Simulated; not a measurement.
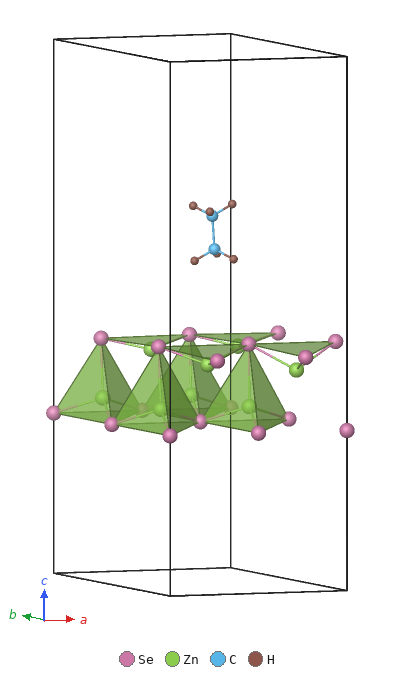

This polyhedral model is shown from the side at a slight tilt. The edges of the simulation cell are marked. A few atoms beyond the faces are included.

Zn$_{4}$H$_{3}$CSe$_{4}$, a = 8.11 Å, b = 8.11 Å, c = 24.41 Å, α = 90.00°, β = 90.00°, γ = 120.00°.

Method used: DFT PBE, scalar-relativistic, plane waves, PAW. It ran with plane waves up to 420 eV, 2×2×1 k-mesh, Gaussian smearing of 0.05 eV, no spin polarisation.

**Does it come out as a metal, or with a gap?**

A semiconductor at this level, with a gap of 0.96 eV on the k-mesh (the true edges may lie between mesh points, so the gap can be somewhat smaller).

The cell started as a structure as deposited in the Crystallography Open Database, from which a slab was cut and an adsorbate added. The atoms were relaxed in a fixed cell with DFT PBE, scalar-relativistic, plane waves, PAW, but for eight held in place.

Cost: a run of the PBE relaxation behind this (24 atoms in its input) took 4.9 min (wall time) on 4 threads of Arm Neoverse V1, with a peak memory of 3.8 GiB. The host was shared, so the time is rough. The program was a development build.
